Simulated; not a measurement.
# TiRh: a line through an energy map

One line of a two-coordinate grid on TiRh (Pm-3m, No. 221; 2 atoms in the cell): equal normal strain along x and y is varied, at amplitude of mode 4 (180 cm⁻¹) = −0.27 Å.

Program: an electronic-structure code. Level of theory: DFT PBE, scalar-relativistic, plane waves, PAW. These are calculated values, not measurements.

**1. The system as given**

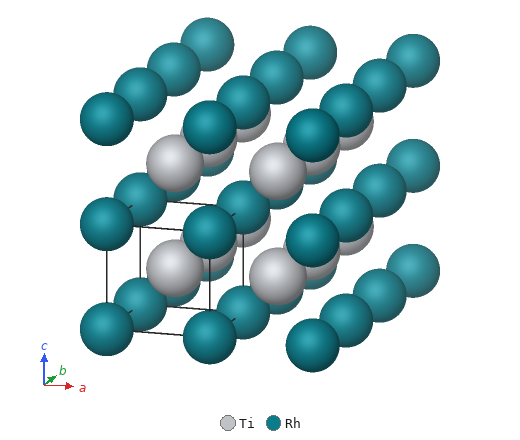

Start, viewed slightly off an axis; titanium light grey, rhodium blue. 2×3×2 cells are drawn. Atoms on the faces are drawn again on the opposite ones.

As a file:

```
CELL_PARAMETERS angstrom
3.10952 0.00000 0.00000
0.00000 3.10952 0.00000
0.00000 0.00000 3.10952
ATOMIC_POSITIONS crystal
Ti 0.50000 0.50000 0.50000
Rh 0.00000 0.00000 0.00000
```

It goes back to an entry of the Materials Project, which need not be the stable form.

This cell was relaxed beforehand with the same method: volume 15.03 Å³/atom, gap on the mesh none (metal).

**2. Plan of the line**

The energy is mapped over a normal mode and a strain (zone-centre modes of the cell shown) (x along [1 0 0], y along [0 1 0], z along [0 0 1] of the conventional cell).

The axes are (1) amplitude of mode 4 (180 cm⁻¹), largest displacement in the unstrained cell: 7 values from −0.27 Å; (2) equal normal strain along x and y: 7 values from −4.00 %.

Nothing else is relaxed (the pattern is fixed in fractional coordinates). Energies count from the relaxed high-symmetry cell. Points are written as (first, second).

The modes come from a phonon run on the reference cell, made beforehand.

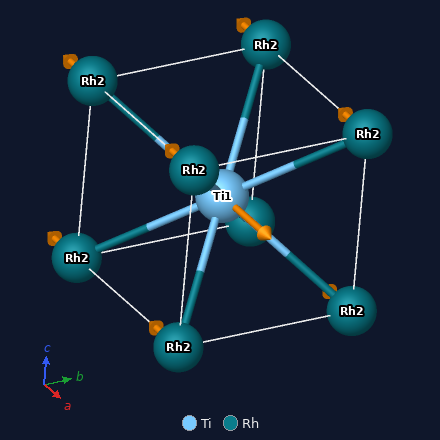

The reference structure; orange arrows give the pattern of the mode.

Displacement patterns for an amplitude of 1 (Å):

```
atom      x1     y1     z1
 Ti1   1.000  0.000  0.000
 Rh2  -0.465  0.000  0.000
```

**3. Point (−0.27 Å, −4.00 %)**

File input.yaml:

```yaml
crystal:
  lattice:
    - [2.9851348565, 0.0, 0.0]
    - [0.0, 2.9851348565, 0.0]
    - [0.0, 0.0, 3.1095154755]
  atoms:
    - { symbol: Ti, position: [0.4134913455, 0.5, 0.5] }
    - { symbol: Rh, position: [0.0402399285, 0.0, 0.0] }
basis:
  ecutwfc: 520.0
kpoints:
  mp_grid: { grid: [14, 14, 14] }
hamiltonian:
  xc: pbe
scf:
  occupations: { method: gaussian, width: 0.15 }
output:
  forces: true
  stress: true
  eigenvalues: true
```

Command:

```
$ dft run input.yaml --threads 1 --pin off --max-ram 2048MiB --backend cpu --events-out ev --progress --plain --runs-dir out
```

Output (excerpt; [...] marks lines left out):

```text
Warning: RAYON_NUM_THREADS=1 ignored (pool sized by the plan → 1); use --threads N
[...]
Pseudopotentials: kind: paw
Pseudopotential: Ti, paw, valence charge 12, recommended cutoff 420 eV (normal), Ti.paw
Pseudopotential: Rh, paw, valence charge 17, recommended cutoff 420 eV (normal), Rh.paw
Functional definition: PBE
[...]
Crystal: 2 atoms, lattice volume = 27.709 Å³
Basis set: ecut = 520 eV, 747 PW (Γ), exchange–correlation on 48×48×48 points (8 copies of the dense FFT grid, shifted against one another)
Bands: 19, of which v1, the nominal top of the filled ones, is band 15 counted from 1 (14 counted from 0)
Symmetry: 4 space group operations
Space group: Pmm2 (ITA 25), of the structure as read, at distance tolerance 3.0e-5 Å
k-points: 512 of 2744 (time reversal used)
[...]
SCF iter   1: F=—  HF=-8903.495244 eV  |F-HF|=—  |Δ(HF+E_count)|=         —  Δρ=1.08e-2  dr2=4.52e-2  ethr=1.77e-3  ⟨swp⟩=4.1  Hψ=37834  notcnv=0
[...]
SCF iter   6: F=-8903.492106 eV  HF=-8903.492106 eV  |F-HF|=3.12e-8  |Δ(HF+E_count)|=   1.74e-8  Δρ=1.44e-5  dr2=5.10e-8  ethr=3.45e-10  ⟨swp⟩=2.9  Hψ=39599  notcnv=0
the search or the solves at the SCF's close seem to have found levels that the self-consistency loop had missed (the run counts 1). By its estimate they hold under 1e-12 electrons; where the run keeps them, the occupations were computed again with them
[...]
SCF converged after 6 iterations
Free energy (F): -8903.492106 eV
[...]
E sigma→0 (E₀):  -8903.476724 eV
Entropy (-TS):   -0.030765 eV (-15.382 meV/atom)
Fermi energy:    20.325516 eV
[...]
--- Forces (eV/Å), atoms counted from 1 ---
  atom   1  Ti     1.95591532     0.00000000    -0.00000000
  atom   2  Rh    -1.95617282     0.00000000     0.00000000
[...]
--- Stress (GPa, compression-positive) ---
       15.538692      -0.000000      -0.000000
       -0.000000      32.218786      -0.000000
       -0.000000      -0.000000      34.774961
  P = ⅓ Tr σ = 27.5108 GPa (275.108 kbar)
--- Band table (eV; the first three rows and the last of 512) ---
  k-point 0: bands = ["-58.8407", "-36.8954", "-26.7704", "-26.7508", "-26.6529", "-13.0868", "-13.0398", "-13.0342", "12.5617", "14.1728", "14.8923", "17.1237", "17.8940", "18.1323", "20.2216", "21.7387", "22.6984", "22.7487", "23.5770"]
[...]
```

Run time: 36 s. Hardware: 1 thread of Arm Neoverse V1, shared host; peak memory 0.63 GiB.

On the map this point reads 526 meV.

**4. A further run, with the input changed**

input.yaml, as its differences from that of step 3:

```diff
@@ -14,7 +14,9 @@
   xc: pbe
+  hubbard: { sites: [{ species: Rh, l: f, u_eff: 30.0 }] }
 scf:
   occupations: { method: gaussian, width: 0.15 }
+  max_iter: 75
 output:
   forces: true
+  eigenvalues: true
   stress: true
-  eigenvalues: true
```

Command:

```
$ dft run input.yaml --threads 1 --pin off --max-ram 2048MiB --backend cpu --events-out ev --progress --plain --runs-dir out
```

Output:

```text
Error: inconsistent input (hamiltonian.hubbard.sites[].l, hamiltonian.hubbard.sites[].shell): the file of Rh doesn't list 4f, and it can't be added: PBE doesn't bind the shell 4f of the free atom, whose level lies at +1.08 eV. Type an atom or ion with it (hamiltonian.pseudopotentials.projection_atoms), take another file or name another shell
```

It took 0.17 s on 1 thread of Arm Neoverse V1, shared host; peak memory 0.078 GiB.

**5. Diagnosis**

The run ended at the input check. Its message: «inconsistent input (hamiltonian.hubbard.sites[].l, hamiltonian.hubbard.sites[].shell): the file of Rh doesn't list 4f, and it can't be added: PBE doesn't bind the shell 4f of the free atom, whose level lies at +1.08 eV ...»

In the input, hamiltonian.hubbard.sites is [{species: Rh, l: f, u_eff: 30.0}]. The Hubbard term names a species or shell that the system's potentials don't have.

Remedy: delete hamiltonian.hubbard.sites.

**6. Grid point (−0.27 Å, −2.67 %)**

input.yaml, as its differences from that of step 3:

```diff
@@ -2,4 +2,4 @@
   lattice:
-    - [2.9851348565, 0.0, 0.0]
-    - [0.0, 2.9851348565, 0.0]
+    - [3.0264914123, 0.0, 0.0]
+    - [0.0, 3.0264914123, 0.0]
     - [0.0, 0.0, 3.1095154755]
```

Command:

```
$ dft run input.yaml --threads 1 --pin off --max-ram 2048MiB --backend cpu --events-out ev --progress --plain --runs-dir out
```

Output (excerpt; [...] marks lines left out):

```text
[...]
SCF converged after 6 iterations
Free energy (F): -8903.591085 eV
[...]
E sigma→0 (E₀):  -8903.574479 eV
Entropy (-TS):   -0.033213 eV (-16.607 meV/atom)
Fermi energy:    19.681098 eV
[...]
--- Forces (eV/Å), atoms counted from 1 ---
  atom   1  Ti     1.77633082     0.00000000    -0.00000000
  atom   2  Rh    -1.77654388     0.00000000     0.00000000
[...]
--- Stress (GPa, compression-positive) ---
        9.773347      -0.000000      -0.000000
       -0.000000      24.863290      -0.000000
       -0.000000      -0.000000      26.381805
  P = ⅓ Tr σ = 20.3395 GPa (203.395 kbar)
--- Band table (eV; the first three rows and the last of 512) ---
  k-point 0: bands = ["-59.4127", "-37.5910", "-27.3347", "-27.3240", "-27.2298", "-13.7719", "-13.7498", "-13.7391", "12.0319", "13.7446", "14.4342", "16.5960", "17.3358", "17.4898", "19.6139", "21.0225", "21.9724", "22.0043", "22.8035"]
[...]
```

It took 39 s on 1 thread of Arm Neoverse V1, shared host; peak memory 0.63 GiB.

Energy on the map's scale: 427 meV.

**7. Point (−0.27 Å, −1.33 %)**

input.yaml, as its differences from that of step 6:

```diff
@@ -2,4 +2,4 @@
   lattice:
-    - [3.0264914123, 0.0, 0.0]
-    - [0.0, 3.0264914123, 0.0]
+    - [3.0681589197, 0.0, 0.0]
+    - [0.0, 3.0681589197, 0.0]
     - [0.0, 0.0, 3.1095154755]
```

Command:

```
$ dft run input.yaml --threads 1 --pin off --max-ram 2048MiB --backend cpu --events-out ev --progress --plain --runs-dir out
```

Output (excerpt; [...] marks lines left out):

```text
[...]
SCF converged after 6 iterations
Free energy (F): -8903.661904 eV
[...]
E sigma→0 (E₀):  -8903.644158 eV
Entropy (-TS):   -0.035494 eV (-17.747 meV/atom)
Fermi energy:    19.050458 eV
[...]
--- Forces (eV/Å), atoms counted from 1 ---
  atom   1  Ti     1.60457789     0.00000000     0.00000000
  atom   2  Rh    -1.60461111     0.00000000     0.00000000
[...]
--- Stress (GPa, compression-positive) ---
        5.009789       0.000000       0.000000
        0.000000      18.109284       0.000000
        0.000000       0.000000      18.748143
  P = ⅓ Tr σ = 13.9557 GPa (139.557 kbar)
--- Band table (eV; the first three rows and the last of 512) ---
  k-point 0: bands = ["-59.9662", "-38.2715", "-27.8827", "-27.8782", "-27.7855", "-14.4421", "-14.4419", "-14.4267", "11.5231", "13.3278", "13.9904", "16.0860", "16.7971", "16.8715", "19.0169", "20.3245", "21.2658", "21.2809", "22.0516"]
[...]
```

Wall time 28 s (1 thread of Arm Neoverse V1, shared host); peak memory 0.64 GiB.

Energy on the map's scale: 356 meV.

**8. Grid point (−0.27 Å, 0.00 %)**

input.yaml, as its differences from that of step 7:

```diff
@@ -2,4 +2,4 @@
   lattice:
-    - [3.0681589197, 0.0, 0.0]
-    - [0.0, 3.0681589197, 0.0]
+    - [3.1095154755, 0.0, 0.0]
+    - [0.0, 3.1095154755, 0.0]
     - [0.0, 0.0, 3.1095154755]
```

Command:

```
$ dft run input.yaml --threads 1 --pin off --max-ram 2048MiB --backend cpu --events-out ev --progress --plain --runs-dir out
```

Output (excerpt; [...] marks lines left out):

```text
Warning: RAYON_NUM_THREADS=1 ignored (pool sized by the plan → 1); use --threads N
[...]
Pseudopotentials: kind: paw
Pseudopotential: Ti, paw, valence charge 12, recommended cutoff 420 eV (normal), Ti.paw
Pseudopotential: Rh, paw, valence charge 17, recommended cutoff 420 eV (normal), Rh.paw
Functional definition: PBE
[...]
Crystal: 2 atoms, lattice volume = 30.066 Å³
Basis set: ecut = 520 eV, 799 PW (Γ), exchange–correlation on 48×48×48 points (8 copies of the dense FFT grid, shifted against one another)
Bands: 19, of which v1, the nominal top of the filled ones, is band 15 counted from 1 (14 counted from 0)
Symmetry: 8 space group operations
Space group: P4mm (ITA 99), of the structure as read, at distance tolerance 3.1e-5 Å
k-points: 288 of 2744 (time reversal used)
[...]
SCF iter   1: F=—  HF=-8903.707763 eV  |F-HF|=—  |Δ(HF+E_count)|=         —  Δρ=7.87e-3  dr2=2.70e-2  ethr=1.77e-3  ⟨swp⟩=4.1  Hψ=21220  notcnv=0
[...]
SCF iter   6: F=-8903.706471 eV  HF=-8903.706471 eV  |F-HF|=3.15e-9  |Δ(HF+E_count)|=   2.01e-7  Δρ=7.91e-6  dr2=1.05e-8  ethr=3.45e-10  ⟨swp⟩=5.0  Hψ=24112  notcnv=0
[...]
SCF converged after 6 iterations
Free energy (F): -8903.706471 eV
[...]
E sigma→0 (E₀):  -8903.687606 eV
Entropy (-TS):   -0.037731 eV (-18.865 meV/atom)
Fermi energy:    18.443189 eV
[...]
--- Forces (eV/Å), atoms counted from 1 ---
  atom   1  Ti     1.44113786     0.00000000     0.00000000
  atom   2  Rh    -1.44110391     0.00000000     0.00000000
[...]
--- Stress (GPa, compression-positive) ---
        1.067823       0.000000       0.000000
       -0.000000      11.997437       0.000000
        0.000000       0.000000      11.997437
  P = ⅓ Tr σ = 8.3542 GPa (83.542 kbar)
--- Band table (eV; the first three rows and the last of 288) ---
  k-point 0: bands = ["-60.4950", "-38.9268", "-28.4074", "-28.4074", "-28.3145", "-15.1066", "-15.0874", "-15.0874", "11.0414", "12.9276", "13.5658", "15.5998", "16.2840", "16.2840", "18.4393", "19.6544", "20.5884", "20.5884", "21.3315"]
[...]
```

It took 17 s on 1 thread of Arm Neoverse V1, shared host; peak memory 0.49 GiB.

That is 312 meV from the zero.

**9. Grid point (−0.27 Å, 1.33 %)**

input.yaml, as its differences from that of step 8:

```diff
@@ -2,4 +2,4 @@
   lattice:
-    - [3.1095154755, 0.0, 0.0]
-    - [0.0, 3.1095154755, 0.0]
+    - [3.1508720313, 0.0, 0.0]
+    - [0.0, 3.1508720313, 0.0]
     - [0.0, 0.0, 3.1095154755]
```

Command:

```
$ dft run input.yaml --threads 1 --pin off --max-ram 2048MiB --backend cpu --events-out ev --progress --plain --runs-dir out
```

Output (excerpt; [...] marks lines left out):

```text
[...]
SCF converged after 6 iterations
Free energy (F): -8903.727894 eV
[...]
E sigma→0 (E₀):  -8903.707876 eV
Entropy (-TS):   -0.040036 eV (-20.018 meV/atom)
Fermi energy:    17.854868 eV
[...]
--- Forces (eV/Å), atoms counted from 1 ---
  atom   1  Ti     1.28211519     0.00000000     0.00000000
  atom   2  Rh    -1.28210752     0.00000000     0.00000000
[...]
--- Stress (GPa, compression-positive) ---
       -2.331252       0.000000       0.000000
        0.000000       6.519645       0.000000
        0.000000       0.000000       5.997338
  P = ⅓ Tr σ = 3.3952 GPa (33.952 kbar)
--- Band table (eV; the first three rows and the last of 512) ---
  k-point 0: bands = ["-61.0053", "-39.5616", "-28.9172", "-28.9145", "-28.8238", "-15.7481", "-15.7260", "-15.7130", "10.5814", "12.5400", "13.1557", "15.1323", "15.7206", "15.7907", "17.8761", "19.0069", "19.9210", "19.9346", "20.6369"]
[...]
```

Run time: 29 s. Hardware: 1 thread of Arm Neoverse V1, shared host; peak memory 0.65 GiB.

Energy on the map's scale: 290 meV.

**10. The run at (−0.27 Å, 2.67 %)**

input.yaml, as its differences from that of step 9:

```diff
@@ -2,4 +2,4 @@
   lattice:
-    - [3.1508720313, 0.0, 0.0]
-    - [0.0, 3.1508720313, 0.0]
+    - [3.1925395387, 0.0, 0.0]
+    - [0.0, 3.1925395387, 0.0]
     - [0.0, 0.0, 3.1095154755]
```

Command:

```
$ dft run input.yaml --threads 1 --pin off --max-ram 2048MiB --backend cpu --events-out ev --progress --plain --runs-dir out
```

Output (excerpt; [...] marks lines left out):

```text
[...]
SCF converged after 6 iterations
Free energy (F): -8903.728238 eV
[...]
E sigma→0 (E₀):  -8903.707276 eV
Entropy (-TS):   -0.041923 eV (-20.962 meV/atom)
Fermi energy:    17.280810 eV
[...]
--- Forces (eV/Å), atoms counted from 1 ---
  atom   1  Ti     1.12467283     0.00000000     0.00000000
  atom   2  Rh    -1.12479052     0.00000000     0.00000000
[...]
--- Stress (GPa, compression-positive) ---
       -5.383247       0.000000       0.000000
        0.000000       1.629135       0.000000
        0.000000       0.000000       0.670680
  P = ⅓ Tr σ = -1.0278 GPa (-10.278 kbar)
--- Band table (eV; the first three rows and the last of 512) ---
  k-point 0: bands = ["-61.5019", "-40.1804", "-29.4125", "-29.4084", "-29.3191", "-16.3718", "-16.3473", "-16.3235", "10.1387", "12.1618", "12.7556", "14.6792", "15.1753", "15.3120", "17.3229", "18.3773", "19.2732", "19.2992", "19.9623"]
[...]
```

Run time: 29 s. Hardware: 1 thread of Arm Neoverse V1, shared host; peak memory 0.66 GiB.

On the map this point reads 290 meV.

**11. Grid point (−0.27 Å, 4.00 %)**

input.yaml, as its differences from that of step 10:

```diff
@@ -2,4 +2,4 @@
   lattice:
-    - [3.1925395387, 0.0, 0.0]
-    - [0.0, 3.1925395387, 0.0]
+    - [3.2338960945, 0.0, 0.0]
+    - [0.0, 3.2338960945, 0.0]
     - [0.0, 0.0, 3.1095154755]
```

Command:

```
$ dft run input.yaml --threads 1 --pin off --max-ram 2048MiB --backend cpu --events-out ev --progress --plain --runs-dir out
```

Output (excerpt; [...] marks lines left out):

```text
Warning: RAYON_NUM_THREADS=1 ignored (pool sized by the plan → 1); use --threads N
[...]
Pseudopotentials: kind: paw
Pseudopotential: Ti, paw, valence charge 12, recommended cutoff 420 eV (normal), Ti.paw
Pseudopotential: Rh, paw, valence charge 17, recommended cutoff 420 eV (normal), Rh.paw
Functional definition: PBE
[...]
Crystal: 2 atoms, lattice volume = 32.520 Å³
Basis set: ecut = 520 eV, 883 PW (Γ), exchange–correlation on 50×50×48 points (8 copies of the dense FFT grid, shifted against one another)
Bands: 19, of which v1, the nominal top of the filled ones, is band 15 counted from 1 (14 counted from 0)
Symmetry: 4 space group operations
Space group: Pmm2 (ITA 25), of the structure as read, at distance tolerance 3.2e-5 Å
k-points: 512 of 2744 (time reversal used)
[...]
SCF converged after 7 iterations
Free energy (F): -8903.709235 eV
[...]
E sigma→0 (E₀):  -8903.687775 eV
Entropy (-TS):   -0.042920 eV (-21.460 meV/atom)
Fermi energy:    16.729091 eV
[...]
--- Forces (eV/Å), atoms counted from 1 ---
  atom   1  Ti     0.97078738     0.00000000     0.00000000
  atom   2  Rh    -0.97087263     0.00000000     0.00000000
[...]
--- Stress (GPa, compression-positive) ---
       -8.148609       0.000000       0.000000
        0.000000      -2.704003       0.000000
        0.000000       0.000000      -3.885341
  P = ⅓ Tr σ = -4.9127 GPa (-49.127 kbar)
--- Band table (eV; the first three rows and the last of 512) ---
  k-point 0: bands = ["-61.9782", "-40.7738", "-29.8870", "-29.8818", "-29.7944", "-16.9687", "-16.9422", "-16.9095", "9.7186", "11.7983", "12.3709", "14.2467", "14.6551", "14.8544", "16.7874", "17.7750", "18.6540", "18.6911", "19.3175"]
[...]
```

Run time: 49 s. Hardware: 1 thread of Arm Neoverse V1, shared host; peak memory 0.68 GiB.

That is 309 meV from the zero.

**12. The line in numbers**

```
equal normal strain along x and y (%)  step  energy (meV)  slope (meV per %)  pressure (GPa)  largest force on an atom (eV/Å)
                                −4.00     3           526                −86            27.5                             1.96
                                −2.67     6           427                −63            20.3                             1.78
                                −1.33     7           356                −43            14.0                             1.60
                                 0.00     8           312                −25             8.4                             1.44
                                 1.33     9           290                 −8             3.4                             1.28
                                 2.67    10           290                  7            −1.0                             1.12
                                 4.00    11           309                 21            −4.9                             0.97
```

Energies count from the relaxed high-symmetry cell. Slopes come from the forces (and the stress, where the cell changes), not from differences of energies.

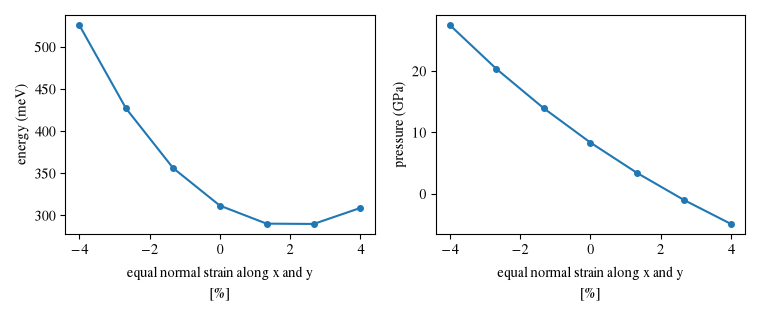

Energy and pressure along the line.

```
                                                                               run  outcome
step 4, run with hubbard.sites [{species: Rh, l: f, u_eff: 30.0}] (against step 3)  refused
```

In words: The lowest point of the line is at 2.67 %, 290 meV from the zero. Energies and slopes round the minimum, fitted together, put the minimum at 2.018 %, with a curvature of about 11 meV per %². The highest point computed, at −4.00 %, lies 236 meV above the lowest. This is one cut through a surface in two coordinates; the map's lowest point lies off it. A rigid map gives upper bounds: relaxing the other coordinates can only lower a point.
